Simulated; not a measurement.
# NbB2 (P6/mmm): exact exchange against the cheap answer (a further series)

How far do hybrid functionals move NbB2 (P6/mmm) from its cheap description, and at what price?

Program: an electronic-structure code. Level of theory: DFT at several levels, plane waves, PAW. These are calculated values, not measurements.

2 further runs of the same task are left out: 1 that didn't finish, 1 set aside as unsound or not needed. Runs told in other sessions of the task aren't counted.

## (1) The starting structure

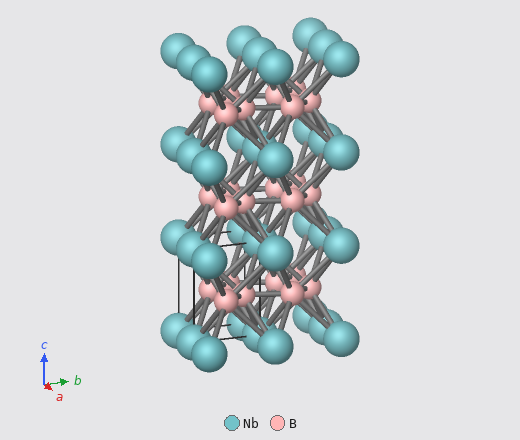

Start, viewed slightly off an axis; niobium teal, boron pink. 2×2×3 cells are drawn. Atoms on the faces are drawn again on the opposite ones.

As a file:

```
Nb B
1.0
     3.07425    0.00000    0.00000
    -1.53713    2.66238    0.00000
     0.00000    0.00000    3.34649
Nb B
1 2
Direct
  0.00000 0.00000 0.00000
  0.33333 0.66667 0.50000
  0.66667 0.33333 0.50000
```

An earlier run on this cell at PBE gave 5.11 GPa at 9.130 Å³/atom (8×8×8 mesh), metallic. The cell is compressed at this level.

All runs below keep this geometry.

Levels to run, all on a 6×6×6 mesh: HSE06 form (fraction 0.2); PBE0 form (fraction 0.35); ωPBEh. Hardware: 4 threads of AMD EPYC 7R43 (Zen 3), shared host.

An earlier series ran PBE on this mesh: volume 9.130 Å³/atom, pressure 5.45 GPa, metallic.

## (2) HSE06 form (fraction 0.2)

input.yaml reads:

```yaml
crystal:
  lattice:
    - [3.0742534971, 0.0, 0.0]
    - [-1.5371267486, 2.6623816262, 0.0]
    - [0.0, 0.0, 3.346493432]
  atoms:
    - { symbol: Nb, position: [0.0, 0.0, 0.0] }
    - { symbol: B, position: [0.3333333333, 0.6666666667, 0.5] }
    - { symbol: B, position: [0.6666666667, 0.3333333333, 0.5] }
basis:
  ecutwfc: 420
  ecutrho_ratio: 4
kpoints:
  mp_grid: { grid: [6, 6, 6] }
hamiltonian:
  xc: { preset: hse06, exx: { coeff: 0.2, omega: 0.20787 } }
scf:
  occupations: { method: gaussian, width: 0.05 }
  n_extra_bands: 10
output:
  forces: true
  stress: true
  eigenvalues: true
  populations: true
  dos: { projected: true, de: 0.02 }
```

Launch:

```
dft run input.yaml --threads 4 --pin off --max-ram 8192MiB --backend cpu --events-out ev --progress --plain --runs-dir out
```

The log of the run:

```text
Warning: output.stress: scf.convergence.dr2_threshold = 1e-7 eV (the SCF's general default) is looser than the 3e-10 eV advised for a printed stress (1e-10 eV for each atom of the cell: 3). What an SCF threshold leaves in a stress goes as its square root, and in the free energy as the threshold itself, and one threshold admits the most on a small cell: of the crystals measured, under no hybrid functional and no lock of the moments, on runs that ended without the residual-converged pass, on stresses that held no estimate of that error, the worst erred by over 100 MPa in a component at 1e-7 eV an atom and by under 5 at 1e-10. Set scf.convergence.dr2_threshold to 3e-10 eV or tighter. The threshold is an SCF's pass mark: one that does not reach it within its budget of iterations ends unconverged, or closes short of it on a stop that the run arms, and scf.convergence.dr2_threshold's page says what that costs each kind of run
Warning: output.stress: scf.exx.energy_threshold = 1e-6 eV is looser than the 3e-8 eV advised for a stress under a hybrid functional (1e-8 eV for each atom of the cell: 3). Every SCF of the exchange loop can meet its threshold on dr2 while the loop round them stops early: no threshold on dr2 bounds what that leaves in the stress. Set scf.exx.energy_threshold to 3e-8 eV or tighter. The threshold is the loop's pass mark: a loop that does not reach it within its budget of cycles ends unconverged, and scf.exx.energy_threshold's page has the law
Warning: RAYON_NUM_THREADS=4 ignored (pool sized by the plan → 4); use --threads N
scf.n_extra_bands = 10 over 10 filled bands (N_el = 19.0): the run solves 20 bands
Engine: dft, x86_64-unknown-linux-gnu
Pseudopotentials: kind: paw
Pseudopotential: Nb, paw, valence charge 13, recommended cutoff 420 eV (normal), Nb.paw
Pseudopotential: B, paw, valence charge 3, recommended cutoff 420 eV (normal), B.paw
Functional definition: unnamed
  parameter a_1 = 0.2
  parameter omega_1 = 0.20787/angstrom
  exchange = pbe_x + (-a_1)*pbe_x_sr(omega_1) + a_1*exact_x_sr(omega_1)
  correlation = pbe_c
Crystal: 3 atoms, lattice volume = 27.390 Å³
Basis set: ecut = 420 eV, 551 PW (Γ), exchange–correlation on 48×48×48 points (8 copies of the dense FFT grid, shifted against one another)
Bands: 20, of which v1, the nominal top of the filled ones, is band 10 counted from 1 (9 counted from 0)
Symmetry: 24 space group operations
Space group: P6/mmm (ITA 191), of the structure as read, at distance tolerance 3.0e-5 Å
k-points: 28 of 216
Non-local potential: Nb, projectors of the file, l = 0: 3, l = 1: 2, l = 2: 2, l = 3: 1
Non-local potential: B, projectors of the file, l = 0: 2, l = 1: 2, l = 2: 1
PAW form: soft (Blöchl's): semilocal exchange-correlation on the pseudo side does not see the compensation charge
PAW frozen core: Nb, regenerated for the run's functional, and the local potential with it (the file was generated under x = pbe(κ = 0.804, μ = 0.2195149727645171), c = pbe(β = 0.06672455060314922))
PAW frozen core: B, regenerated for the run's functional, and the local potential with it (the file was generated under x = pbe(κ = 0.804, μ = 0.2195149727645171), c = pbe(β = 0.06672455060314922))
PAW one-centre angular grid: Nb, 590 points (default); XC on 64 Gauss nodes
PAW one-centre angular grid: B, 110 points (default); XC on 64 Gauss nodes
Initial density: superposition of atomic densities (neutral atoms: chi_scale 0, normalization atom), corrected by the library's trained network
Initial wavefunctions: pseudopotential atomic-orbital guess
Functional: x = pbe(κ = 0.804, μ = 0.2195149727645171), c = pbe(β = 0.06672455060314922), warm-up for x = pbe(κ = 0.804, μ = 0.2195149727645171) + 0.2 (exact − pbe) at short range (hse, ω = 0.20787 Å⁻¹), c = pbe(β = 0.06672455060314922)
SCF iter   1: F=—  HF=-4866.278298 eV  |F-HF|=—  |Δ(HF+E_count)|=         —  Δρ=3.62e-3  dr2=1.76e-3  ethr=1.77e-3  ⟨swp⟩=7.7  Hψ=2471  notcnv=0
preconditioner: auto → none  [metal: Δε(μ)=0.057 eV  Ē_g=14.302 eV  σ=0.050 eV  W_gap=0.46  n_scr=8 (ndim 8)  ℏωp=23.5 eV  f_vac=0.000  D(μ)=1.63/eV (n_scr^D=20)  sad-step TF]
SCF iter   2: F=—  HF=-4866.278150 eV  |F-HF|=—  |Δ(HF+E_count)|=   1.47e-4  Δρ=2.06e-3  dr2=6.67e-4  ethr=9.28e-6  ⟨swp⟩=3.2  Hψ=970  notcnv=0  defer=9
iter 3 solved again at ethr=2.74e-8 eV; its pass at ethr=3.51e-6 eV (dr2=5.21e-6 eV) is discarded
SCF iter   3: F=—  HF=-4866.278038 eV  |F-HF|=—  |Δ(HF+E_count)|=   1.12e-4  Δρ=1.66e-4  dr2=5.14e-6  ethr=2.74e-8  ⟨swp⟩=3.0  Hψ=1870  notcnv=0  defer=1
SCF iter   4: F=—  HF=-4866.278037 eV  |F-HF|=—  |Δ(HF+E_count)|=   3.77e-7  Δρ=3.94e-5  dr2=4.45e-7  ethr=2.71e-8  ⟨swp⟩=2.0  Hψ=831  notcnv=0
SCF iter   5: F=—  HF=-4866.278037 eV  |F-HF|=—  |Δ(HF+E_count)|=   1.40e-7  Δρ=5.84e-6  dr2=2.76e-9  ethr=2.34e-9  ⟨swp⟩=3.0  Hψ=903  notcnv=0
SCF iter   6: F=-4866.278037 eV  HF=-4866.278037 eV  |F-HF|=9.73e-11  |Δ(HF+E_count)|=   2.09e-9  Δρ=1.26e-6  dr2=1.71e-10  ethr=1.46e-11  ⟨swp⟩=3.0  Hψ=1044  notcnv=0
SCF 1 converged in 6 iterations: F = -4866.278037 eV  dr2 = 1.71e-10
Initial density: handed on by an earlier stage of this run
Initial wavefunctions: those handed on with the density
Functional: x = pbe(κ = 0.804, μ = 0.2195149727645171) + 0.2 (exact − pbe) at short range (hse, ω = 0.20787 Å⁻¹), c = pbe(β = 0.06672455060314922)
Exchange kernel: α = 0.2000, screened, ω = 0.2079 Å⁻¹, Wigner–Seitz truncation, v(0) = 1043.0191 eV·Å³, q-mesh 6×6×6, nearest image of the exchange supercell L = 18.45 Å, pair-density grid 12×12×15, without the augmentation charges, whose exchange is taken in its separable form by FFT convolution over the k-point mesh (sized by the pseudopotential files, 18×18×24 at the most), smooth part of the exact exchange by density-matrix convolution
Frozen-core exchange: fock
iter 1 solved again at ethr=1.04e-4 eV; its pass at ethr=1.00e-1 eV (dr2=1.97e-2 eV) is discarded
SCF iter   1: F=—  HF=-4868.212939 eV  |F-HF|=—  |Δ(HF+E_count)|=         —  Δρ=7.53e-3  dr2=2.01e-2  ethr=1.04e-4  ⟨swp⟩=3.7  Hψ=2322  notcnv=0
preconditioner: auto → none  [insulator: Δε(μ)=0.127 eV  Ē_g=15.693 eV  σ=0.050 eV  W_gap=0.58  n_scr=8 (ndim 8)  ℏωp=23.5 eV  f_vac=0.000  D(μ)=1.23/eV (n_scr^D=8)]
SCF iter   2: F=—  HF=-4868.207534 eV  |F-HF|=—  |Δ(HF+E_count)|=   5.41e-3  Δρ=2.96e-3  dr2=3.19e-3  ethr=1.04e-4  ⟨swp⟩=2.8  Hψ=1167  notcnv=0  defer=2
SCF iter   3: F=—  HF=-4868.206905 eV  |F-HF|=—  |Δ(HF+E_count)|=   6.29e-4  Δρ=1.22e-3  dr2=2.48e-4  ethr=1.62e-5  ⟨swp⟩=2.1  Hψ=842  notcnv=0  defer=2
SCF iter   4: F=—  HF=-4868.206815 eV  |F-HF|=—  |Δ(HF+E_count)|=   9.06e-5  Δρ=3.33e-4  dr2=2.89e-5  ethr=1.29e-6  ⟨swp⟩=3.1  Hψ=1009  notcnv=0  defer=1
SCF iter   5: F=—  HF=-4868.206807 eV  |F-HF|=—  |Δ(HF+E_count)|=   7.56e-6  Δρ=1.20e-4  dr2=5.89e-6  ethr=1.51e-7  ⟨swp⟩=2.5  Hψ=875  notcnv=0  defer=1
SCF iter   6: F=-4868.206805 eV  HF=-4868.206805 eV  |F-HF|=1.50e-7  |Δ(HF+E_count)|=   1.88e-6  Δρ=2.69e-5  dr2=1.89e-7  ethr=3.07e-8  ⟨swp⟩=2.1  Hψ=1027  notcnv=0  defer=1
SCF 2 stopped early in 6 iterations: F = -4868.206805 eV  dr2 = 1.89e-7
hybrid outer 1: dexx = +1.713e-3 eV, tail = 2.06e-6 eV
Exchange kernel: α = 0.2000, screened, ω = 0.2079 Å⁻¹, Wigner–Seitz truncation, v(0) = 1043.0191 eV·Å³, q-mesh 6×6×6, nearest image of the exchange supercell L = 18.45 Å, pair-density grid 12×12×15, without the augmentation charges, whose exchange is taken in its separable form by FFT convolution over the k-point mesh (sized by the pseudopotential files, 18×18×24 at the most), smooth part of the exact exchange by density-matrix convolution
Frozen-core exchange: fock
SCF iter   1: F=—  HF=-4868.206802 eV  |F-HF|=—  |Δ(HF+E_count)|=         —  Δρ=2.07e-5  dr2=6.05e-8  ethr=5.43e-8  ⟨swp⟩=5.0  Hψ=1657  notcnv=0
preconditioner: auto → none  [insulator: Δε(μ)=0.117 eV  Ē_g=15.668 eV  σ=0.050 eV  W_gap=0.58  n_scr=8 (ndim 8)  ℏωp=23.5 eV  f_vac=0.000  D(μ)=1.24/eV (n_scr^D=8)]
SCF iter   2: F=-4868.206802 eV  HF=-4868.206802 eV  |F-HF|=3.55e-9  |Δ(HF+E_count)|=   1.94e-9  Δρ=9.45e-6  dr2=9.05e-9  ethr=3.13e-10  ⟨swp⟩=3.2  Hψ=988  notcnv=0  defer=2
SCF 3 converged in 2 iterations: F = -4868.206802 eV  dr2 = 9.05e-9
  Residual-converged pass: ⟨swp⟩=3.0  Hψ=966  notcnv=0  max |occ|·‖R‖ = 2.4e-6 eV (tolerance 2.4e-6 eV)  dr2=8.78e-9  dr2_onsite=1.02e-9  max |Δocc| = 2.4e-14
hybrid outer 2: dexx = +2.269e-8 eV, tail = 2.05e-8 eV, Δε = 5.49e-4 eV (about 5.58e-5 eV left of the loop's levels)
hybrid SCF converged: 2 outer / 8 inner (+6 warm-up), last move |dexx| = 2.27e-8 eV, tail = 2.05e-8 eV
Stability not checked: this state was not tested for a lower state beside it, because the functional holds exact exchange (a hybrid, or Hartree-Fock), whose exchange loop this test does not read (fock_operator; see scf.lower_state_search)
Free energy (F): -4868.206802 eV
Frozen-core exchange: fock
Harris-Foulkes:  -4868.206802 eV  (|F-HF|=3.55e-9)
Internal energy: -4868.205255 eV  (E = F + TS)
E sigma→0 (E₀):  -4868.206029 eV
Entropy (-TS):   -0.001547 eV (-0.516 meV/atom)
Fermi energy:    18.698102 eV
--- Per-component energies (eV) ---
  E_band       = -41.603778
  E_kinetic    = 497.801825
  E_local      = -697.255887  (includes V_loc(G=0)·N_el)
  E_nonlocal   = 138.996355
  E_hartree    = 224.259187
  E_xc         = -205.458267
  E_vxc        = -246.455320  (∫ρ·V_xc dr)
  E_exx        = -37.937646  (= α·E_x^exact, valence–valence)
  E_paw        = -3231.336985  (= ΣΔE_a)
  E_vpaw       = -107.336061  (= ΣTr[D̂ρ^β])
  E_aug_tail   = 0.000007  (compensation charges beyond the density's cutoff)
  E_ewald      = -1556.919514
  E_core_change = -0.354331  (= ΣΔE_core)
  E_smearing   = -0.001547  (= −TS)
  E_closure    = 0.000001  (closes the sum)
  Σ components = -4868.206802   (vs F -4868.206802, Δ=9.09e-13)
--- Forces (eV/Å), atoms counted from 1 ---
  atom   1  Nb    -0.00000000    -0.00000000    -0.00000000
  atom   2  B      0.00000000     0.00000000    -0.00000000
  atom   3  B     -0.00000000    -0.00000000     0.00000000
  max |Σ_I F_I| component: 1.85e-17 eV/Å
--- Stress (GPa, compression-positive) ---
        1.547875       0.000000      -0.000000
        0.000000       1.547875      -0.000000
       -0.000000      -0.000000      -0.128034
  P = ⅓ Tr σ = 0.9892 GPa (9.892 kbar)
--- Band table (eV; the first three rows and the last of 28) ---
  k-point 0: bands = ["-40.2400", "-15.3236", "-14.8053", "-14.8053", "2.7889", "13.8650", "13.9191", "13.9191", "14.8761", "20.3301", "20.3301", "22.1842", "22.1842", "23.5540", "23.5540", "23.7360", "27.3010", "28.3503", "34.9096", "34.9096"]
  k-point 1: bands = ["-40.2344", "-15.4220", "-14.7979", "-14.7979", "3.2549", "12.2640", "14.2608", "14.2608", "16.3072", "18.9996", "18.9996", "21.1890", "21.1890", "23.6964", "25.5621", "25.5621", "27.2301", "29.5106", "36.0944", "36.3290"]
  k-point 2: bands = ["-40.2231", "-15.6139", "-14.7829", "-14.7829", "4.4101", "10.2051", "15.2653", "15.2653", "17.5740", "17.5740", "18.1712", "19.1236", "19.1236", "23.6153", "27.1014", "28.7869", "28.7869", "31.5769", "32.6668", "39.4656"]
  k-point 27: bands = ["-40.0941", "-15.4625", "-15.3806", "-15.3806", "7.3644", "7.3644", "11.6807", "13.8227", "13.8227", "21.3036", "23.9032", "23.9032", "24.3690", "24.3690", "24.9617", "28.7723", "28.7723", "30.2543", "35.4649", "35.4649"]
--- Löwdin populations: 3 sites ---
  site symbol       q [e]
     0     Nb     12.3555
     1      B      3.3005
     2      B      3.3005
  spilling = 0.002292 (of n_electrons = 19.000000)
```

It took 16 s on 4 threads of AMD EPYC 7R43 (Zen 3), shared host; peak memory 1 GiB.

Result: volume 9.130 Å³/atom, pressure 0.99 GPa, a metal on this mesh.

States per cell in windows of 1 eV (zero at the Fermi level), total and by projection:

```tsv
from	to	total	Nb 4d	B 2p
-7	-6	1.14	0.31	0.73
-6	-5	1.87	0.67	1.09
-5	-4	1.53	0.68	0.80
-4	-3	0.80	0.54	0.23
-3	-2	0.31	0.23	0.07
-2	-1	0.15	0.11	0.04
-1	0	0.65	0.51	0.13
0	1	1.10	0.79	0.25
1	2	1.39	1.03	0.28
2	3	1.35	0.99	0.28
3	4	1.72	1.20	0.35
4	5	0.89	0.46	0.26
5	6	0.90	0.34	0.34
```

Below -7 eV the file holds 2.0 more states, down to its end at -10 eV.

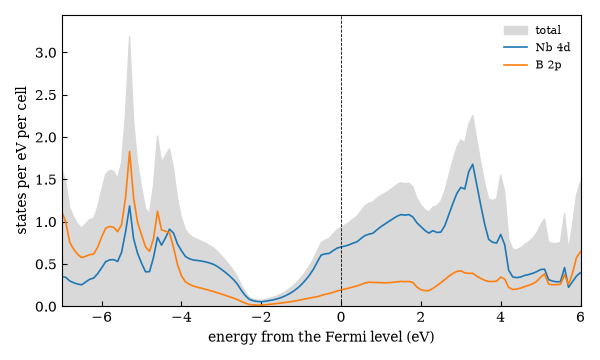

Total and projected density of states, in bins of 0.1 eV; the range shown is -7 to 6 eV.

The projection uses the shells of the potentials' files: it has no valence p orbitals on Nb, so such weight is missing from the shares.

(Part 1 of 3 ends here.)
